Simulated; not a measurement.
# BRu5: a trial structure relaxed, part 3 of 4

The task: take a trial cell of BRu5 to zero force and stress.

DFT PBE, scalar-relativistic, plane waves, PAW.

**5. Relaxation on the finer mesh**

The end of the coarse run is made exact in the group found at a tolerance of 0.06 Å and reduced to its primitive cell.

Input file input.yaml:

```yaml
crystal:
  lattice:
    - [4.2795176081, 0.0, 0.0]
    - [-2.1397588041, 3.7061709646, 0.0]
    - [0.0, 0.0, 5.0171641826]
  atoms:
    - { symbol: B, position: [0.0, 0.0, 0.5] }
    - { symbol: Ru, position: [0.6666666667, 0.3333333333, 0.7332858393] }
    - { symbol: Ru, position: [0.0, 0.0, 0.0] }
    - { symbol: Ru, position: [0.6666666667, 0.3333333333, 0.2667141607] }
    - { symbol: Ru, position: [0.3333333333, 0.6666666667, 0.2667141607] }
    - { symbol: Ru, position: [0.3333333333, 0.6666666667, 0.7332858393] }
basis:
  ecutwfc: 420
kpoints:
  mp_grid: { grid: [12, 12, 8] }
hamiltonian:
  xc: pbe
scf:
  occupations: { method: gaussian, width: 0.1 }
output:
  forces: true
  stress: true
  eigenvalues: true
relax:
  adjacent_minimum: "off"
  f_tol: 0.01
  max_steps: 80
  cell: { stress_tol: 0.05 }
```

Command:

```bash
$ dft run input.yaml --threads 1 --pin off --max-ram 2560MiB --backend cpu --events-out ev --progress --plain --runs-dir out
```

The log of the run:

```text
Warning: RAYON_NUM_THREADS=1 ignored (pool sized by the plan → 1); use --threads N
[... 9 set-up lines as earlier in the session ...]
Crystal: 6 atoms, lattice volume = 79.575 Å³
Basis set: ecut = 420 eV, 1523 PW (Γ), exchange–correlation on 60×60×72 points (8 copies of the dense FFT grid, shifted against one another)
Bands: 50, of which v1, the nominal top of the filled ones, is band 42 counted from 1 (41 counted from 0)
[... 2 set-up lines as earlier in the session ...]
k-points: 95 of 1152
[... 8 set-up lines as earlier in the session ...]
SCF iter   1: F=—  HF=-29545.915677 eV  |F-HF|=—  |Δ(HF+E_count)|=         —  Δρ=1.14e-2  dr2=4.06e-2  ethr=1.77e-3  ⟨swp⟩=5.2  Hψ=14717  notcnv=0
preconditioner: auto → Kerker (q_TF=auto, 2.748 Å⁻¹)  [metal: Δε(μ)=0.003 eV  Ē_g=4.964 eV  σ=0.100 eV  W_gap=0.02  n_scr=22 (ndim 8)  ℏωp=27.3 eV  f_vac=0.000  D(μ)=5.92/eV (n_scr^D=70)]
SCF iter   2: F=—  HF=-29545.915066 eV  |F-HF|=—  |Δ(HF+E_count)|=   6.12e-4  Δρ=6.00e-3  dr2=1.32e-2  ethr=4.90e-5  ⟨swp⟩=1.9  Hψ=5919  notcnv=0
SCF iter   3: F=—  HF=-29545.914610 eV  |F-HF|=—  |Δ(HF+E_count)|=   4.56e-4  Δρ=7.73e-4  dr2=3.36e-4  ethr=1.59e-5  ⟨swp⟩=2.2  Hψ=7006  notcnv=0
SCF iter   4: F=—  HF=-29545.914588 eV  |F-HF|=—  |Δ(HF+E_count)|=   2.23e-5  Δρ=1.52e-4  dr2=1.72e-5  ethr=4.05e-7  ⟨swp⟩=2.3  Hψ=8014  notcnv=0
SCF iter   5: F=—  HF=-29545.914568 eV  |F-HF|=—  |Δ(HF+E_count)|=   1.97e-5  Δρ=4.23e-5  dr2=1.27e-6  ethr=2.07e-8  ⟨swp⟩=2.0  Hψ=6524  notcnv=0
SCF iter   6: F=-29545.914568 eV  HF=-29545.914568 eV  |F-HF|=5.93e-8  |Δ(HF+E_count)|=   2.33e-7  Δρ=1.14e-5  dr2=9.71e-8  ethr=1.20e-10  ⟨swp⟩=7.4  Hψ=19743  notcnv=0
SCF 1 converged in 6 iterations: F = -29545.914568 eV  dr2 = 9.71e-8
relax step   1: F+E_penalty+E_count = -29545.91456797 eV  Δ(F+E_penalty+E_count) = +0.000e0 eV  max|allowed force component| = 2.441e-1 eV/Å  Δτ_max = 0.0000 Å  P = +0.208 GPa  Ω = 79.575 Å³  (6 SCF iters, dr2 threshold 1.00e-7 eV, accepted)
Crystal: 6 atoms, lattice volume = 79.960 Å³
Basis set: ecut = 420 eV, 1547 PW (Γ), exchange–correlation on 60×60×72 points (8 copies of the dense FFT grid, shifted against one another)
[... 2 set-up lines as earlier in the session ...]
iter 1 solved again at ethr=2.22e-6 eV; its pass at ethr=3.10e-3 eV (dr2=1.84e-3 eV) is discarded
SCF iter   1: F=—  HF=-29545.923647 eV  |F-HF|=—  |Δ(HF+E_count)|=         —  Δρ=1.91e-3  dr2=1.86e-3  ethr=2.22e-6  ⟨swp⟩=2.0  Hψ=22273  notcnv=0
preconditioner: auto → Kerker (q_TF=auto, 2.745 Å⁻¹)  [metal: Δε(μ)=0.002 eV  Ē_g=4.953 eV  σ=0.100 eV  W_gap=0.01  n_scr=22 (ndim 8)  ℏωp=27.2 eV  f_vac=0.000  D(μ)=5.81/eV (n_scr^D=70)]
SCF iter   2: F=—  HF=-29545.923531 eV  |F-HF|=—  |Δ(HF+E_count)|=   1.16e-4  Δρ=1.13e-3  dr2=8.75e-4  ethr=2.22e-6  ⟨swp⟩=1.0  Hψ=4750  notcnv=0
SCF iter   3: F=—  HF=-29545.923417 eV  |F-HF|=—  |Δ(HF+E_count)|=   1.14e-4  Δρ=1.47e-4  dr2=3.16e-5  ethr=1.05e-6  ⟨swp⟩=2.0  Hψ=6367  notcnv=0
SCF iter   4: F=—  HF=-29545.923412 eV  |F-HF|=—  |Δ(HF+E_count)|=   4.65e-6  Δρ=3.99e-5  dr2=1.02e-6  ethr=3.81e-8  ⟨swp⟩=2.0  Hψ=6677  notcnv=0
iter 5 did not close the SCF: its close was put off for the readings that it lacked (scf_convergence_deferred on its scf_iter line)
SCF iter   5: F=-29545.923412 eV  HF=-29545.923412 eV  |F-HF|=2.42e-8  |Δ(HF+E_count)|=   1.12e-7  Δρ=1.02e-5  dr2=5.86e-8  ethr=1.23e-9  ⟨swp⟩=2.1  Hψ=6988  notcnv=0
SCF iter   6: F=-29545.923412 eV  HF=-29545.923412 eV  |F-HF|=2.58e-9  |Δ(HF+E_count)|=   2.02e-9  Δρ=2.60e-6  dr2=5.22e-9  ethr=7.06e-11  ⟨swp⟩=1.6  Hψ=14464  notcnv=0
SCF 2 converged in 6 iterations: F = -29545.923412 eV  dr2 = 5.22e-9
relax step   2: F+E_penalty+E_count = -29545.92341200 eV  Δ(F+E_penalty+E_count) = -8.844e-3 eV  max|allowed force component| = 6.062e-2 eV/Å  Δτ_max = 0.0142 Å  P = -0.634 GPa  Ω = 79.960 Å³  energy of the carried Pulay correction = -2.203e-4 eV  (6 SCF iters, dr2 threshold 6.00e-7 eV, accepted)
Crystal: 6 atoms, lattice volume = 79.709 Å³
Basis set: ecut = 420 eV, 1511 PW (Γ), exchange–correlation on 60×60×72 points (8 copies of the dense FFT grid, shifted against one another)
iter 1 solved again at ethr=1.31e-7 eV; its pass at ethr=3.10e-3 eV (dr2=1.09e-4 eV) is discarded
SCF iter   1: F=—  HF=-29545.924258 eV  |F-HF|=—  |Δ(HF+E_count)|=         —  Δρ=3.36e-4  dr2=1.04e-4  ethr=1.31e-7  ⟨swp⟩=2.0  Hψ=18022  notcnv=0
preconditioner: auto → Kerker (q_TF=auto, 2.747 Å⁻¹)  [metal: Δε(μ)=0.004 eV  Ē_g=4.971 eV  σ=0.100 eV  W_gap=0.02  n_scr=22 (ndim 8)  ℏωp=27.3 eV  f_vac=0.000  D(μ)=5.81/eV (n_scr^D=70)]
SCF iter   2: F=—  HF=-29545.924239 eV  |F-HF|=—  |Δ(HF+E_count)|=   1.93e-5  Δρ=1.83e-4  dr2=2.91e-5  ethr=1.25e-7  ⟨swp⟩=1.2  Hψ=4804  notcnv=0
SCF iter   3: F=—  HF=-29545.924234 eV  |F-HF|=—  |Δ(HF+E_count)|=   4.96e-6  Δρ=2.90e-5  dr2=8.96e-7  ethr=3.51e-8  ⟨swp⟩=2.0  Hψ=6468  notcnv=0
iter 4 did not close the SCF: its close was put off for the readings that it lacked (scf_convergence_deferred on its scf_iter line)
SCF iter   4: F=-29545.924234 eV  HF=-29545.924234 eV  |F-HF|=2.23e-8  |Δ(HF+E_count)|=   1.43e-7  Δρ=5.55e-6  dr2=3.54e-8  ethr=1.08e-9  ⟨swp⟩=2.0  Hψ=6588  notcnv=0
iter 5 did not close the SCF: its close was put off for the readings that it lacked (scf_convergence_deferred on its scf_iter line)
SCF iter   5: F=-29545.924234 eV  HF=-29545.924234 eV  |F-HF|=9.68e-10  |Δ(HF+E_count)|=   2.19e-9  Δρ=1.14e-6  dr2=1.67e-9  ethr=4.26e-11  ⟨swp⟩=2.4  Hψ=7237  notcnv=0
SCF iter   6: F=-29545.924234 eV  HF=-29545.924234 eV  |F-HF|=1.09e-10  |Δ(HF+E_count)|=  1.67e-10  Δρ=3.92e-7  dr2=1.63e-10  ethr=2.01e-12  ⟨swp⟩=1.1  Hψ=13464  notcnv=0
the search or the solves at the SCF's close seem to have found levels that the self-consistency loop had missed (the run counts 1). By its estimate they hold under 1e-12 electrons; where the run keeps them, the occupations were computed again with them
SCF 3 converged in 6 iterations: F = -29545.924234 eV  dr2 = 1.63e-10
relax step   3: F+E_penalty+E_count = -29545.92423391 eV  Δ(F+E_penalty+E_count) = -8.219e-4 eV  max|allowed force component| = 2.083e-2 eV/Å  Δτ_max = 0.0017 Å  P = +0.152 GPa  Ω = 79.709 Å³  energy of the carried Pulay correction = -7.667e-5 eV  (6 SCF iters, dr2 threshold 6.00e-7 eV, accepted)
Crystal: 6 atoms, lattice volume = 79.739 Å³
iter 1 solved again at ethr=5.21e-9 eV; its pass at ethr=3.10e-3 eV (dr2=4.32e-6 eV) is discarded
SCF iter   1: F=—  HF=-29545.924264 eV  |F-HF|=—  |Δ(HF+E_count)|=         —  Δρ=6.31e-5  dr2=4.57e-6  ethr=5.21e-9  ⟨swp⟩=2.1  Hψ=18025  notcnv=0
preconditioner: auto → Kerker (q_TF=auto, 2.747 Å⁻¹)  [metal: Δε(μ)=0.002 eV  Ē_g=4.968 eV  σ=0.100 eV  W_gap=0.01  n_scr=22 (ndim 8)  ℏωp=27.3 eV  f_vac=0.000  D(μ)=5.82/eV (n_scr^D=70)]
SCF iter   2: F=—  HF=-29545.924257 eV  |F-HF|=—  |Δ(HF+E_count)|=   6.70e-6  Δρ=3.51e-5  dr2=1.60e-6  ethr=5.21e-9  ⟨swp⟩=1.1  Hψ=4759  notcnv=0
iter 3 did not close the SCF: its close was put off for the readings that it lacked (scf_convergence_deferred on its scf_iter line)
SCF iter   3: F=-29545.924257 eV  HF=-29545.924257 eV  |F-HF|=4.08e-8  |Δ(HF+E_count)|=   2.03e-7  Δρ=4.46e-6  dr2=5.03e-8  ethr=1.93e-9  ⟨swp⟩=2.0  Hψ=6469  notcnv=0
iter 4 did not close the SCF: its close was put off for the readings that it lacked (scf_convergence_deferred on its scf_iter line)
SCF iter   4: F=-29545.924257 eV  HF=-29545.924257 eV  |F-HF|=1.08e-9  |Δ(HF+E_count)|=   9.38e-9  Δρ=1.44e-6  dr2=1.86e-9  ethr=6.06e-11  ⟨swp⟩=2.0  Hψ=6653  notcnv=0
iter 5 did not close the SCF: its close was put off for the readings that it lacked (scf_convergence_deferred on its scf_iter line)
SCF iter   5: F=-29545.924257 eV  HF=-29545.924257 eV  |F-HF|=6.55e-11  |Δ(HF+E_count)|=  4.26e-10  Δρ=3.87e-7  dr2=1.32e-10  ethr=2.25e-12  ⟨swp⟩=2.0  Hψ=6980  notcnv=0
SCF iter   6: F=-29545.924257 eV  HF=-29545.924257 eV  |F-HF|=1.46e-11  |Δ(HF+E_count)|=  1.46e-11  Δρ=9.33e-8  dr2=6.65e-12  ethr=1.00e-12  ⟨swp⟩=1.8  Hψ=10253  notcnv=0
SCF 4 converged in 6 iterations: F = -29545.924257 eV  dr2 = 6.65e-12
relax step   4: F+E_penalty+E_count = -29545.92425715 eV  Δ(F+E_penalty+E_count) = -2.324e-5 eV  max|allowed force component| = 5.945e-3 eV/Å  Δτ_max = 0.0004 Å  P = +0.030 GPa  Ω = 79.739 Å³  energy of the carried Pulay correction = -9.413e-5 eV  (6 SCF iters, dr2 threshold 1.93e-7 eV, accepted)
Crystal: 6 atoms, lattice volume = 79.748 Å³
iter 1 solved again at ethr=1.41e-9 eV; its pass at ethr=3.10e-3 eV (dr2=1.17e-6 eV) is discarded
SCF iter   1: F=—  HF=-29545.924266 eV  |F-HF|=—  |Δ(HF+E_count)|=         —  Δρ=3.32e-5  dr2=6.33e-7  ethr=1.41e-9  ⟨swp⟩=3.0  Hψ=19343  notcnv=0
preconditioner: auto → Kerker (q_TF=auto, 2.747 Å⁻¹)  [metal: Δε(μ)=0.003 eV  Ē_g=4.967 eV  σ=0.100 eV  W_gap=0.02  n_scr=22 (ndim 8)  ℏωp=27.3 eV  f_vac=0.000  D(μ)=5.82/eV (n_scr^D=70)]
SCF iter   2: F=—  HF=-29545.924259 eV  |F-HF|=—  |Δ(HF+E_count)|=   6.58e-6  Δρ=1.85e-5  dr2=2.09e-7  ethr=7.63e-10  ⟨swp⟩=1.1  Hψ=4758  notcnv=0
iter 3 did not close the SCF: its close was put off for the readings that it lacked (scf_convergence_deferred on its scf_iter line)
SCF iter   3: F=-29545.924259 eV  HF=-29545.924259 eV  |F-HF|=1.95e-9  |Δ(HF+E_count)|=   3.53e-8  Δρ=2.42e-6  dr2=4.41e-9  ethr=2.51e-10  ⟨swp⟩=2.0  Hψ=6424  notcnv=0
iter 4 did not close the SCF: its close was put off for the readings that it lacked (scf_convergence_deferred on its scf_iter line)
SCF iter   4: F=-29545.924259 eV  HF=-29545.924259 eV  |F-HF|=6.55e-11  |Δ(HF+E_count)|=  8.66e-10  Δρ=5.07e-7  dr2=1.42e-10  ethr=5.32e-12  ⟨swp⟩=2.0  Hψ=6840  notcnv=0
iter 5 did not close the SCF: its close was put off for the readings that it lacked (scf_convergence_deferred on its scf_iter line)
SCF iter   5: F=-29545.924259 eV  HF=-29545.924259 eV  |F-HF|=3.64e-12  |Δ(HF+E_count)|=  4.00e-11  Δρ=1.29e-7  dr2=1.11e-11  ethr=1.00e-12  ⟨swp⟩=1.6  Hψ=4885  notcnv=0
iter 6 did not close the SCF: its close was put off for the readings that it lacked (scf_convergence_deferred on its scf_iter line)
SCF iter   6: F=-29545.924259 eV  HF=-29545.924259 eV  |F-HF|=0.00e0  |Δ(HF+E_count)|=  3.64e-12  Δρ=3.81e-8  dr2=1.09e-12  ethr=1.00e-12  ⟨swp⟩=1.0  Hψ=4750  notcnv=0
SCF iter   7: F=-29545.924259 eV  HF=-29545.924259 eV  |F-HF|=1.46e-11  |Δ(HF+E_count)|=    0.00e0  Δρ=1.07e-8  dr2=7.07e-14  ethr=1.00e-12  ⟨swp⟩=1.9  Hψ=10149  notcnv=0
SCF 5 converged in 7 iterations: F = -29545.924259 eV  dr2 = 7.07e-14
relax step   5: F+E_penalty+E_count = -29545.92425939 eV  Δ(F+E_penalty+E_count) = -2.237e-6 eV  max|allowed force component| = 2.067e-4 eV/Å  Δτ_max = 0.0001 Å  P = -0.003 GPa  Ω = 79.748 Å³  energy of the carried Pulay correction = -9.911e-5 eV  (7 SCF iters, dr2 threshold 2.75e-8 eV, accepted)
[... 1 set-up line as earlier in the session ...]
iter 1 solved again at ethr=2.06e-7 eV; its pass at ethr=3.10e-3 eV (dr2=1.71e-4 eV) is discarded
SCF iter   1: F=—  HF=-29545.924354 eV  |F-HF|=—  |Δ(HF+E_count)|=         —  Δρ=2.87e-5  dr2=1.02e-7  ethr=2.06e-7  ⟨swp⟩=3.0  Hψ=26445  notcnv=0
eigensolver tolerance schedule: the retry pair's looser diagonalisation over-reported the residual by 1673.67 of it (diagonalisation noise at 0.12 of the residual, at the tolerance the schedule requests for it); recorded, not acted on — ethr = c·dr2/N_el stays at c = 1.0e-1
SCF iter   2: F=—  HF=-29545.924348 eV  |F-HF|=—  |Δ(HF+E_count)|=   5.83e-6  Δρ=1.36e-5  dr2=2.05e-8  ethr=1.23e-10  ⟨swp⟩=2.4  Hψ=8821  notcnv=0
SCF iter   3: F=—  HF=-29545.924348 eV  |F-HF|=—  |Δ(HF+E_count)|=   4.16e-8  Δρ=1.68e-6  dr2=4.35e-10  ethr=2.47e-11  ⟨swp⟩=2.1  Hψ=8476  notcnv=0
iter 4 did not close the SCF: its close was put off for the readings that it lacked (scf_convergence_deferred on its scf_iter line)
SCF iter   4: F=-29545.924348 eV  HF=-29545.924348 eV  |F-HF|=1.46e-11  |Δ(HF+E_count)|=   1.03e-9  Δρ=3.45e-7  dr2=2.85e-11  ethr=1.00e-12  ⟨swp⟩=2.5  Hψ=6811  notcnv=0
iter 5 did not close the SCF: its close was put off for the readings that it lacked (scf_convergence_deferred on its scf_iter line)
SCF iter   5: F=-29545.924348 eV  HF=-29545.924348 eV  |F-HF|=0.00e0  |Δ(HF+E_count)|=  2.18e-11  Δρ=5.30e-8  dr2=1.70e-12  ethr=1.00e-12  ⟨swp⟩=1.0  Hψ=4750  notcnv=0
iter 6 did not close the SCF: its close was put off for the readings that it lacked (scf_convergence_deferred on its scf_iter line)
SCF iter   6: F=-29545.924348 eV  HF=-29545.924348 eV  |F-HF|=7.28e-12  |Δ(HF+E_count)|=  3.64e-12  Δρ=1.23e-8  dr2=1.99e-13  ethr=1.00e-12  ⟨swp⟩=1.0  Hψ=4750  notcnv=0
iter 7 did not close the SCF: its close was put off for the readings that it lacked (scf_convergence_deferred on its scf_iter line)
SCF iter   7: F=-29545.924348 eV  HF=-29545.924348 eV  |F-HF|=7.28e-12  |Δ(HF+E_count)|=    0.00e0  Δρ=3.18e-9  dr2=8.75e-15  ethr=1.00e-12  ⟨swp⟩=1.0  Hψ=4750  notcnv=0
SCF iter   8: F=-29545.924348 eV  HF=-29545.924348 eV  |F-HF|=0.00e0  |Δ(HF+E_count)|=  3.64e-12  Δρ=9.41e-10  dr2=8.69e-16  ethr=1.00e-12  ⟨swp⟩=1.9  Hψ=10267  notcnv=0
SCF 6 converged in 8 iterations: F = -29545.924348 eV  dr2 = 8.69e-16
relax step   6: F+E_penalty+E_count = -29545.92434794 eV  Δ(F+E_penalty+E_count) = -8.855e-5 eV  max|allowed force component| = 1.597e-4 eV/Å  Δτ_max = 0.0000 Å  P = -0.003 GPa  Ω = 79.748 Å³  stress off target by 7.75e-3 GPa  SCF on the basis re-selected at this cell (its energy is not comparable with the rows above)  (8 SCF iters)
basis re-selected at this cell: Δ(F+E_penalty+E_count) = -8.855e-5 eV, ΔP = +0.000 GPa vs the last step (what re-selecting the basis moved, of the pressure what is left beyond the Pulay correction that the steps carried, after the strain that the cell walked since its last selection, with what the two solves' SCF thresholds leave and, on support functions, any second-order correction that the steps lacked; it is no measure of the basis error at this ecutwfc). This SCF's stress stands 7.75e-3 GPa from its target on what of the cell is left free (relax.cell.stress_tol is 5.00e-2 GPa) and its largest allowed force component is 1.60e-4 eV/Å (relax.f_tol is 1.00e-2 eV/Å): within both
SCF converged after 8 iterations
Free energy (F): -29545.924348 eV
Harris-Foulkes:  -29545.924348 eV  (|F-HF|=0.00e0)
Internal energy: -29545.895262 eV  (E = F + TS)
E sigma→0 (E₀):  -29545.909805 eV
Entropy (-TS):   -0.029086 eV (-4.848 meV/atom)
Fermi energy:    21.099136 eV
--- Per-component energies (eV) ---
  E_band       = -427.391682
  E_kinetic    = 2617.348782
  E_local      = -7330.946771  (includes V_loc(G=0)·N_el)
  E_nonlocal   = 1734.061730
  E_hartree    = 2448.823530
  E_xc         = -981.746548
  E_vxc        = -1230.171051  (∫ρ·V_xc dr)
  E_paw        = -17385.080478  (= ΣΔE_a)
  E_vpaw       = -1115.330611  (= ΣTr[D̂ρ^β])
  E_aug_tail   = -0.000819  (compensation charges beyond the density's cutoff)
  E_ewald      = -10648.354687
  E_smearing   = -0.029086  (= −TS)
  E_closure    = 0.000000  (closes the sum)
  Σ components = -29545.924348   (vs F -29545.924348, Δ=0.00e0)
--- Forces (eV/Å), atoms counted from 1 ---
  atom   1  B      0.00000000    -0.00000000     0.00000000
  atom   2  Ru    -0.00000000    -0.00000000     0.00015968
  atom   3  Ru    -0.00000000     0.00000000     0.00000000
  atom   4  Ru    -0.00000000    -0.00000000    -0.00015968
  atom   5  Ru     0.00000000     0.00000000    -0.00015968
  atom   6  Ru     0.00000000     0.00000000     0.00015968
  max |Σ_I F_I| component: 2.89e-17 eV/Å
--- Stress (GPa, compression-positive) ---
       -0.007752       0.000000       0.000000
        0.000000      -0.007752       0.000000
        0.000000       0.000000       0.006649
  P = ⅓ Tr σ = -0.0030 GPa (-0.030 kbar)
--- Band table (eV; the first three rows and the last of 95) ---
  k-point 0: bands = ["-52.2809", "-52.1067", "-52.0343", "-51.8709", "-51.6961", "-22.8260", "-22.5864", "-22.5864", "-22.5812", "-22.4300", "-22.4300", "-21.8931", "-21.8931", "-21.8276", "-21.6489", "-21.6489", "-21.5775", "-21.5317", "-21.5317", "-21.4389", "11.4335", "14.8893", "15.1353", "15.1353", "15.8538", "16.3682", "16.3682", "16.9713", "16.9982", "16.9982", "17.3521", "17.9140", "17.9140", "18.4787", "18.4787", "18.9726", "18.9726", "20.0054", "20.0054", "20.2174", "20.2174", "21.4113", "21.4113", "21.4349", "22.7283", "22.7283", "23.0121", "24.1595", "24.4440", "24.9868"]
  k-point 1: bands = ["-52.2773", "-52.1105", "-52.0313", "-51.8739", "-51.6959", "-22.7986", "-22.5828", "-22.5828", "-22.5556", "-22.4337", "-22.4337", "-21.8872", "-21.8872", "-21.8284", "-21.6637", "-21.6637", "-21.6075", "-21.5229", "-21.5229", "-21.4673", "11.5196", "14.9958", "15.2286", "15.2286", "15.6538", "16.2104", "16.2104", "17.1565", "17.2180", "17.2180", "17.3970", "17.8576", "17.8576", "18.5063", "18.5063", "18.9483", "18.9483", "19.4845", "19.4845", "20.7009", "20.7009", "21.0798", "21.3470", "21.3470", "22.6352", "22.6352", "23.5616", "23.7441", "24.2161", "25.0100"]
  k-point 2: bands = ["-52.2680", "-52.1205", "-52.0237", "-51.8817", "-51.6954", "-22.7257", "-22.5735", "-22.5735", "-22.4876", "-22.4433", "-22.4433", "-21.8704", "-21.8704", "-21.8323", "-21.6970", "-21.6970", "-21.6847", "-21.5421", "-21.5065", "-21.5065", "11.7562", "14.9400", "15.5023", "15.5023", "15.5741", "15.9826", "15.9826", "17.4209", "17.6161", "17.6161", "17.6174", "17.6174", "17.6920", "18.5652", "18.5652", "18.8374", "18.8374", "19.0616", "19.0616", "20.5102", "21.1424", "21.1424", "21.1808", "21.1808", "22.4149", "22.4149", "22.7137", "23.6413", "24.6860", "25.0624"]
  k-point 94: bands = ["-52.1327", "-52.1327", "-52.0142", "-52.0142", "-51.7002", "-22.6913", "-22.5579", "-22.4795", "-22.4795", "-22.1572", "-22.1572", "-22.1268", "-22.1268", "-21.8194", "-21.8194", "-21.7639", "-21.6418", "-21.5637", "-21.5438", "-21.5438", "12.8283", "15.0444", "15.8700", "15.8700", "16.0001", "16.4544", "16.7520", "16.7520", "17.1755", "17.1755", "17.8787", "17.8787", "18.0720", "18.0720", "18.4915", "19.0216", "19.0216", "19.0506", "19.0506", "19.0567", "20.3250", "21.3573", "21.3573", "21.4207", "22.4368", "22.6130", "22.7073", "22.7073", "22.8157", "22.9050"]
--- Relaxed structure (5 steps of the walk, 5 accepted, 1 SCFs on fresh bases) ---
  F+E_penalty+E_count = -29545.92434794 eV   max|allowed force component| = 1.597e-4 eV/Å   (the final SCF, on the basis selected at the relaxed cell)
  cell:  # Å, volume = 79.7480 Å³
    - [4.266375874559575, 2.8778935486374018e-11, 0.0]
    - [-2.1331879373047107, 3.6947898894472546, 0.0]
    - [0.0, 0.0, 5.0590717901965805]
  atoms:
    - { symbol: B, position: [-9.530129957101894e-36, -2.1404188843694157e-35, 0.5] }
    - { symbol: Ru, position: [0.6666666666666665, 0.33333333333333326, 0.7308820409379873] }
    - { symbol: Ru, position: [1.528641534589304e-35, -2.593763664010926e-36, 6.572999184307663e-20] }
    - { symbol: Ru, position: [0.6666666666666665, 0.33333333333333326, 0.26911795906201275] }
    - { symbol: Ru, position: [0.33333333333333326, 0.6666666666666665, 0.26911795906201275] }
    - { symbol: Ru, position: [0.33333333333333326, 0.6666666666666665, 0.7308820409379873] }
```

Wall time 2.7 min (1 thread of Intel Xeon at 2.70GHz, shared host); peak memory 0.57 GiB.

Relaxation path:

```csv
step,E - E(step 1) (eV/cell),largest force component (eV/Å),pressure (GPa),volume (Å³)
1,0.0000,0.2441,0.21,79.58
2,-0.0088,0.0606,-0.63,79.96
3,-0.0097,0.0208,0.15,79.71
4,-0.0097,0.0059,0.03,79.74
5,-0.0097,0.0002,0.00,79.75
6,-0.0098,0.0002,0.00,79.75
```

Step 1 is the start. Step 6 repeats the geometry before it on a plane-wave basis chosen anew for that cell, so its energy need not be comparable with the rows above.

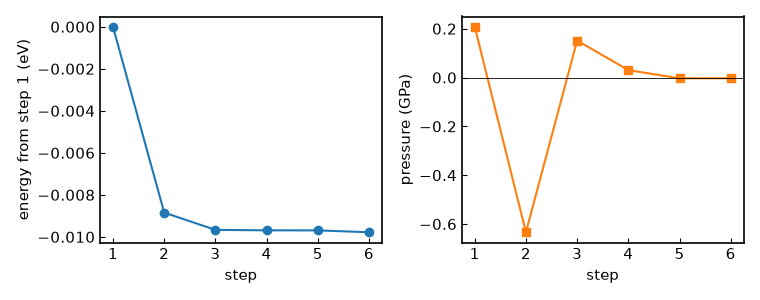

Energy and pressure along the relaxation.

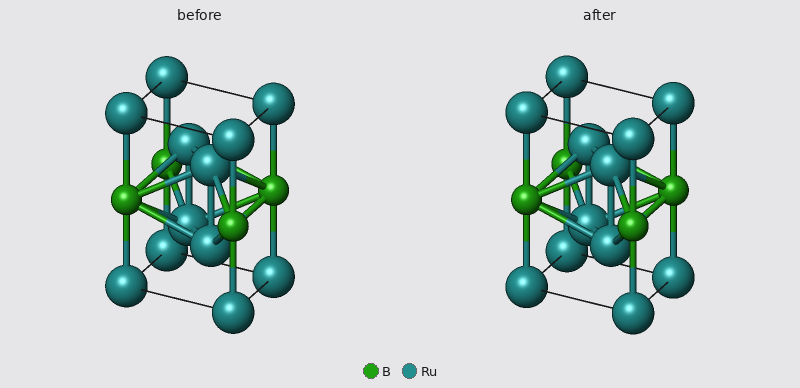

The structure before (left) and after (right) the relaxation, drawn at the same scale. The change is too small to see at this scale.

|  | before | after | change |
| --- | --- | --- | --- |
| a (Å) | 4.280 | 4.266 | -0.3 % |
| b (Å) | 4.280 | 4.266 | -0.3 % |
| c (Å) | 5.017 | 5.059 | +0.8 % |
| volume (Å³/atom) | 13.26 | 13.29 | +0.2 % |
| shortest distance (Å) | 2.341 | 2.336 | -0.2 % |
| space group (0.01 Å) | P6/mmm | P6/mmm | same |

The run keeps the 24 symmetry operations of the start, so it could not have lowered the symmetry.

[end of part 3 of 4]
